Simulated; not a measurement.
**CsSnBr3 (Pm-3m): a many-body input that goes wrong, and its mend**

Aim: the G0W0 gap of CsSnBr3 (Pm-3m). The first input has a fault.

Program: an electronic-structure code. Level of theory: G0W0 on PBE, plane waves, PAW. Results are calculated unless marked as measured.

## Step 1: The structure

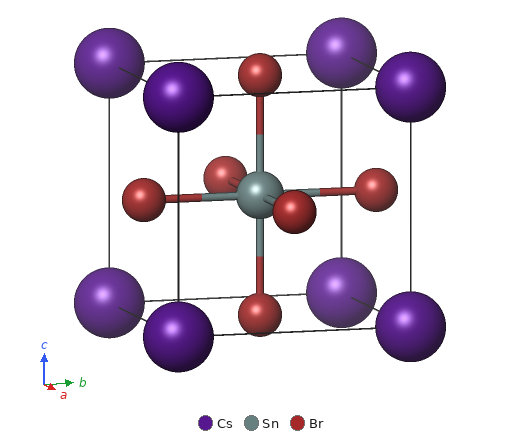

The starting structure, seen slightly off an axis (caesium purple, tin teal, bromine red). Some periodic images of atoms are drawn too.

As a file:

```cif
data_structure
_symmetry_space_group_name_H-M 'P 1'
_symmetry_Int_Tables_number 1
_cell_length_a 5.8390
_cell_length_b 5.8390
_cell_length_c 5.8390
_cell_angle_alpha 90.000
_cell_angle_beta 90.000
_cell_angle_gamma 90.000
_cell_volume 199.07
loop_
_atom_site_label
_atom_site_type_symbol
_atom_site_fract_x
_atom_site_fract_y
_atom_site_fract_z
_atom_site_occupancy
Cs1 Cs 0.00000 0.00000 0.00000 1
Sn2 Sn 0.50000 0.50000 0.50000 1
Br3 Br 0.50000 0.00000 0.50000 1
Br4 Br 0.50000 0.50000 0.00000 1
Br5 Br 0.00000 0.50000 0.50000 1
```

The cell and positions are those that the Materials Project relaxed with its own functionals (PBE, PBE+U or r2SCAN), kept fixed. Spin-orbit coupling is left out unless a step names it. The default PAW set here is soft_2. Its files were made with PBE.

## Step 2: First try

The input, input.yaml:

```yaml
crystal:
  lattice:
    - [5.83900561, 0.0, 0.0]
    - [0.0, 5.83900561, 0.0]
    - [0.0, 0.0, 5.83900561]
  atoms:
    - { symbol: Cs, position: [0.0, 0.0, 0.0] }
    - { symbol: Sn, position: [0.5, 0.5, 0.5] }
    - { symbol: Br, position: [0.5, 0.0, 0.5] }
    - { symbol: Br, position: [0.5, 0.5, 0.0] }
    - { symbol: Br, position: [0.0, 0.5, 0.5] }
kpoints:
  mp_grid: { grid: [2, 2, 2] }
hamiltonian:
  xc: pbe
scf:
  occupations: { method: fixed }
gw:
  n_empty_bands: 2
  ecut_chi: 80
  qp_bands: [v2, c2]
  qp_kpoints: band_edges
  screening: { model: contour_deformation }
```

The run is started by

```console
> dft run input.yaml --threads 3 --pin off --max-ram 92160MiB --backend cuda --events-out ev --progress --plain --runs-dir out --devices 1 --max-vram 13GiB  # rebuilt from the run's record
```

Numbers of over 12 decimals in the logs are rounded to 6 here.

Output:

```text
GPUs: using 1 of 1 available (devices: 1).
Engine: dft, x86_64-unknown-linux-gnu
Pseudopotentials: kind: paw
Pseudopotential: Cs, paw, valence charge 9, recommended cutoff 420 eV (normal), Cs.paw
Pseudopotential: Sn, paw, valence charge 14, recommended cutoff 420 eV (normal), Sn.paw
Pseudopotential: Br, paw, valence charge 7, recommended cutoff 420 eV (normal), Br.paw
Functional definition: PBE
  parameter kappa = 0.804
  parameter beta = 0.066725
  exchange = pbe_x(kappa = kappa, mu = beta*pi^2/3)
  correlation = pbe_c(beta = beta)
concurrent solve slots: 2 of 3 are kept, ahead of what memory takes: no pass of the eigensolver takes more rounds on 2
device memory: the entry about to start is reckoned to put 1.3 GiB on a device that reports 48.4 GiB free (of which the cap on the GPU budget leaves the run 13.0 GiB)
GPU FFT provider: cuFFT
GPU libraries: cuBLAS 13.8.2, cuFFT 12.4.0, cuSOLVER 12.3.4
Crystal: 5 atoms, lattice volume = 199.075 Å³
Basis set: ecut = 420 eV, 3887 PW (Γ)
Bands: 27, of which v1, the nominal top of the filled ones, is band 22 counted from 1 (21 counted from 0)
Symmetry: 48 space group operations
Space group: Pm-3m (ITA 221), of the structure as read, at distance tolerance 5.8e-5 Å
k-points: 4 of 8
Non-local potential: Cs, projectors of the file, l = 0: 3, l = 1: 2, l = 2: 2, l = 3: 2
Non-local potential: Sn, projectors of the file, l = 0: 2, l = 1: 2, l = 2: 2, l = 3: 2
Non-local potential: Br, projectors of the file, l = 0: 2, l = 1: 2, l = 2: 2
PAW form: soft (Blöchl's): semilocal exchange-correlation on the pseudo side does not see the compensation charge
PAW one-centre angular grid: Cs, 194 points (default); XC on 64 Gauss nodes
PAW one-centre angular grid: Sn, 590 points (default); XC on 64 Gauss nodes
PAW one-centre angular grid: Br, 110 points (default); XC on 64 Gauss nodes
Initial density: superposition of atomic densities (neutral atoms: chi_scale 0, normalization atom), corrected by the library's trained network
Initial wavefunctions: pseudopotential atomic-orbital guess
GPU buffer pool allocated for 64000 grid points (all kernels)
GPU transforms: local potential and band sums: pruned to the plane-wave sphere, on 40×40×40
Functional: x = pbe(κ = 0.804, μ = 0.219515), c = pbe(β = 0.066725)
SCF iter   1: F=—  HF=-20049.931921 eV  |F-HF|=—  |Δ(HF+E_count)|=         —  Δρ=5.43e-3  dr2=8.54e-2  ethr=1.77e-3  ⟨swp⟩=5.8  Hψ=455  notcnv=0  defer=10
preconditioner: auto → Resta (q_TF=auto, 2.121 Å⁻¹)  ε∞=3.7  [insulator: Δε(μ)=0.518 eV  Ē_g=8.169 eV  n_scr=26 (ndim 8)  ℏωp=13.4 eV  f_vac=0.047  ε∞_Penn≈3.7]
SCF iter   2: F=—  HF=-20049.912298 eV  |F-HF|=—  |Δ(HF+E_count)|=   1.96e-2  Δρ=2.66e-3  dr2=2.01e-2  ethr=1.94e-4  ⟨swp⟩=2.0  Hψ=159  notcnv=0  defer=10
SCF iter   3: F=—  HF=-20049.907454 eV  |F-HF|=—  |Δ(HF+E_count)|=   4.84e-3  Δρ=4.48e-4  dr2=1.02e-3  ethr=4.57e-5  ⟨swp⟩=2.8  Hψ=156  notcnv=0  defer=10
SCF iter   4: F=—  HF=-20049.907329 eV  |F-HF|=—  |Δ(HF+E_count)|=   1.25e-4  Δρ=9.69e-5  dr2=5.08e-5  ethr=2.33e-6  ⟨swp⟩=2.5  Hψ=176  notcnv=0  defer=10
SCF iter   5: F=—  HF=-20049.907330 eV  |F-HF|=—  |Δ(HF+E_count)|=   6.00e-7  Δρ=4.68e-5  dr2=5.92e-6  ethr=1.15e-7  ⟨swp⟩=2.2  Hψ=196  notcnv=0  defer=10
SCF iter   6: F=—  HF=-20049.907328 eV  |F-HF|=—  |Δ(HF+E_count)|=   1.12e-6  Δρ=1.22e-5  dr2=4.50e-7  ethr=1.35e-8  ⟨swp⟩=2.0  Hψ=186  notcnv=0  defer=10
SCF iter   7: F=-20049.907329 eV  HF=-20049.907329 eV  |F-HF|=2.61e-8  |Δ(HF+E_count)|=   4.06e-7  Δρ=2.61e-6  dr2=1.74e-8  ethr=2.27e-10  ⟨swp⟩=11.2  Hψ=482  notcnv=0
SCF 1 converged in 7 iterations: F = -20049.907329 eV  dr2 = 1.74e-8
[...]
concurrent solve slots: 2 of 3 are kept, ahead of what memory takes: no pass of the eigensolver takes more rounds on 2
device memory: the entry about to start is reckoned to put 1.6 GiB on a device that reports 48.9 GiB free (of which the cap on the GPU budget leaves the run 13.0 GiB)
NSCF: frozen V_eff on 4 k-points
[...]
concurrent solve slots: 2 of 3 are kept, ahead of what memory takes: no pass of the eigensolver takes more rounds on 2
device memory: the entry about to start is reckoned to put 1.1 GiB on a device that reports 49.0 GiB free (of which the cap on the GPU budget leaves the run 13.0 GiB)
NSCF: frozen V_eff on 4 k-points
SCF converged after 7 iterations
Free energy (F): -20049.907329 eV
Harris-Foulkes:  -20049.907329 eV  (|F-HF|=2.61e-8)
Internal energy: -20049.907329 eV  (E = F + TS)
E sigma→0 (E₀):  -20049.907329 eV
Fermi energy:    4.531513 eV
--- Per-component energies (eV) ---
  E_band       = -288.235919
  E_kinetic    = 729.044218
  E_local      = -2535.693294  (includes V_loc(G=0)·N_el)
  E_nonlocal   = 207.768850
  E_hartree    = 1123.175727
  E_xc         = -1352.980868
  E_vxc        = -535.580785  (∫ρ·V_xc dr)
  E_paw        = -15936.412185  (= ΣΔE_a)
  E_vpaw       = -400.126522  (= ΣTr[D̂ρ^β])
  E_aug_tail   = -0.000002  (compensation charges beyond the density's cutoff)
  E_ewald      = -2284.809775
  E_smearing   = -0.000000  (= −TS)
  E_closure    = 0.000000  (closes the sum)
  Σ components = -20049.907329   (vs F -20049.907329, Δ=0.00e0)
--- Band table (eV) ---
  k-point 0: bands = [... 18 lower, 1.6064, 1.7387, 1.7387, 1.7387, 6.8117, 7.8553, 7.8553, 8.4846, ... 1 higher]
  k-point 1: bands = [... 18 lower, 1.4704, 1.6205, 1.6205, 2.5727, 5.9526, 8.2552, 8.8638, 8.8638, ... 1 higher]
  k-point 2: bands = [... 18 lower, 1.3463, 1.3463, 2.0969, 3.5726, 5.4995, 5.4995, 8.4477, 8.9583, ... 1 higher]
  k-point 3: bands = [... 18 lower, 2.1095, 2.1095, 2.1095, 4.5315, 4.9726, 4.9726, 4.9726, 8.2901, ... 1 higher]
```

The job ended after 6 s (1 × NVIDIA H100 80GB HBM3 (shared by 6 runs) with 3 threads of AMD EPYC 7R13 (Zen 3), shared host; peak memory 0.94 GiB).

The column dr2 measures how far the density is from self-consistency, as an energy; F and HF (Harris–Foulkes) agree once it is small.

**Diagnosis.**

The self-consistent loop converged; the step after it was not made. The program's words: G₀W₀ refused: the quasiparticle rows reach c2, inside the degenerate multiplet of c1 to c3 at k-index 3, which gw.n_empty_bands = 2 cuts: a row's own level would stand in its own sum at a weight under one; raise gw.n_empty_bands to 3 or more, or end gw.qp_bands at v1 or below

The fault: two empty bands. The screening and the self-energy are sums over empty states, and two bands hold almost none of them; where the cut also splits a degenerate level, the program refuses for that.

## Step 3: A better input

G0W0 replaces the xc potential by the self-energy, built once from these orbitals. Only a window of levels is corrected, while the sums run over the empty bands that the input names.

Edit input.yaml of step 2 so:

```diff
@@ -18,4 +18,4 @@
 gw:
-  n_empty_bands: 2
-  ecut_chi: 80
+  n_empty_bands: 507
+  ecut_chi: 108
   qp_bands: [v2, c2]
```

Output:

```text
GPUs: using 1 of 1 available (devices: 1).
[...]
GPU FFT provider: cuFFT
GPU libraries: cuBLAS 13.8.2, cuFFT 12.4.0, cuSOLVER 12.3.4
Crystal: 5 atoms, lattice volume = 199.075 Å³
Basis set: ecut = 420 eV, 3887 PW (Γ)
Bands: 27, of which v1, the nominal top of the filled ones, is band 22 counted from 1 (21 counted from 0)
[... 1 set-up line as in the run before ...]
[...]
k-points: 4 of 8
[...]
GPU buffer pool allocated for 64000 grid points (all kernels)
[...]
SCF iter   1: F=—  HF=-20049.931921 eV  |F-HF|=—  |Δ(HF+E_count)|=         —  Δρ=5.43e-3  dr2=8.54e-2  ethr=1.77e-3  ⟨swp⟩=5.8  Hψ=455  notcnv=0  defer=10
[...]
SCF iter   7: F=-20049.907329 eV  HF=-20049.907329 eV  |F-HF|=2.61e-8  |Δ(HF+E_count)|=   4.06e-7  Δρ=2.61e-6  dr2=1.74e-8  ethr=2.27e-10  ⟨swp⟩=11.2  Hψ=482  notcnv=0
SCF 1 converged in 7 iterations: F = -20049.907329 eV  dr2 = 1.74e-8
[...]
0    21      1.7387   -19.2961     3.0638   -15.4435  0.7055     0.9094     0.9499  root
     0    22      1.7387   -19.2961     3.0638   -15.4435  0.7055     0.9094     0.9499  root
     0    23      6.8117    -3.6852    -3.6939    -7.2850  0.7771     6.7179     6.7176  root
     0    24      7.8553    -3.3913    -3.6829    -7.0871  0.7761     7.8683     7.8682  root
     1    21      1.6205   -18.9934     3.1161   -15.0625  0.7037     0.7600     0.8057  root
     1    22      2.5727   -19.1947     2.1517   -16.4457  0.7171     1.9557     1.9754  root
     1    23      5.9526    -8.5957    -4.0851   -12.9044  0.7334     6.1784     6.1761  root
     1    24      8.2552    -4.6934    -3.8005    -8.5579  0.7681     8.3194     8.3192  root
[...]
3    21      2.1095   -19.6317     3.0390   -15.7897  0.7099     1.2643     1.3065  root
     3    22      4.5315   -19.0362     1.2678   -17.3135  0.7318     4.0677     4.0765  root
     3    23      4.9726    -7.5022    -3.8901   -11.5379  0.7450     5.1190     5.1182  root
     3    24      4.9726    -7.5022    -3.8901   -11.5379  0.7450     5.1190     5.1182  root
[key lines of the parts left out:]
SCF converged after 7 iterations
Free energy (F): -20049.907329 eV
Fermi energy:    4.531513 eV
```

Elapsed: 8.7 s, on 1 × NVIDIA H100 80GB HBM3 (shared by 6 runs) with 3 threads; peak memory 1.5 GiB; 12 s of CPU time.

This step gave:

```
bands summed                                 : 529
RPA ε∞ on this mesh (eigenvalues)            : 160.2, 160.2, 160.2
plane waves in the screening matrix          : 485
q-points in the mesh                         : 8
G0W0 gap on the mesh                         : 1.042 eV
k of the valence top                         : -0.5, -0.5, -0.5
k of the conduction bottom                   : -0.5, -0.5, -0.5
starting gap on the mesh                     : 0.4411 eV
Z at the valence top                         : 0.7318
Z at the conduction bottom                   : 0.7450
least direct G0W0 gap on the computed points : 1.042 eV
```

The gap on the mesh goes from 0.44 eV to 1.04 eV, a correction of +0.60 eV. Between the two edge states, bare exchange in place of the xc potential would open the gap by 5.76 eV, and correlation takes back 5.16 eV.

## Step 4: Outcome

```
first try  : the many-body step was refused after 6 s
better run : G0W0 gap on the mesh 1.04 eV (2×2×2 mesh, 507 empty bands, screening to 108 eV)
```

**Reading.** The second run differs in: empty bands and screening cutoff (eV). Bands and cutoff are finite, so the gap is not at the basis limit. The miss can reach some tenths of an eV and take either sign; the mesh is an error of its own. The 2×2×2 mesh is coarse for this cell (its supercell is 12 Å along the shortest edge). The RPA ε∞ on it, from the PBE start, is 160.25; such meshes misread the long-range screening, most where the gap is narrow. This is the ideal cubic cell; many perovskites, halides above all, are cubic only on average, and local tilts or off-centring can widen the gap. On this mesh the RPA ε∞ passes 90, more than nearly any semiconductor shows; a coarse mesh does this where one point with a narrow direct gap carries much weight. The screening is then too strong, and the G0W0 gap should not be taken as the material's. The many-body steps are scalar-relativistic: spin-orbit coupling is not in them.

[Paths, hosts, dates, memory and timing lines, banners, echoed tables and standing remarks are left out of the program output.]

[Logs are printed without paths, hosts, clocks, repeated set-up lines and the standing remarks that a program may print on its own settings, such as how far it seeks lower states.]

[Runs of the session that timed out or met a known fault of the program may be left out.]

[Cells called generated may have been cut or substituted from an entry of the Crystallography Open Database or the Materials Project.]

[Hosts, paths, dates, database ids (printed as entryN), source tags and the programs' standing remarks are cut or masked in the printed files.]
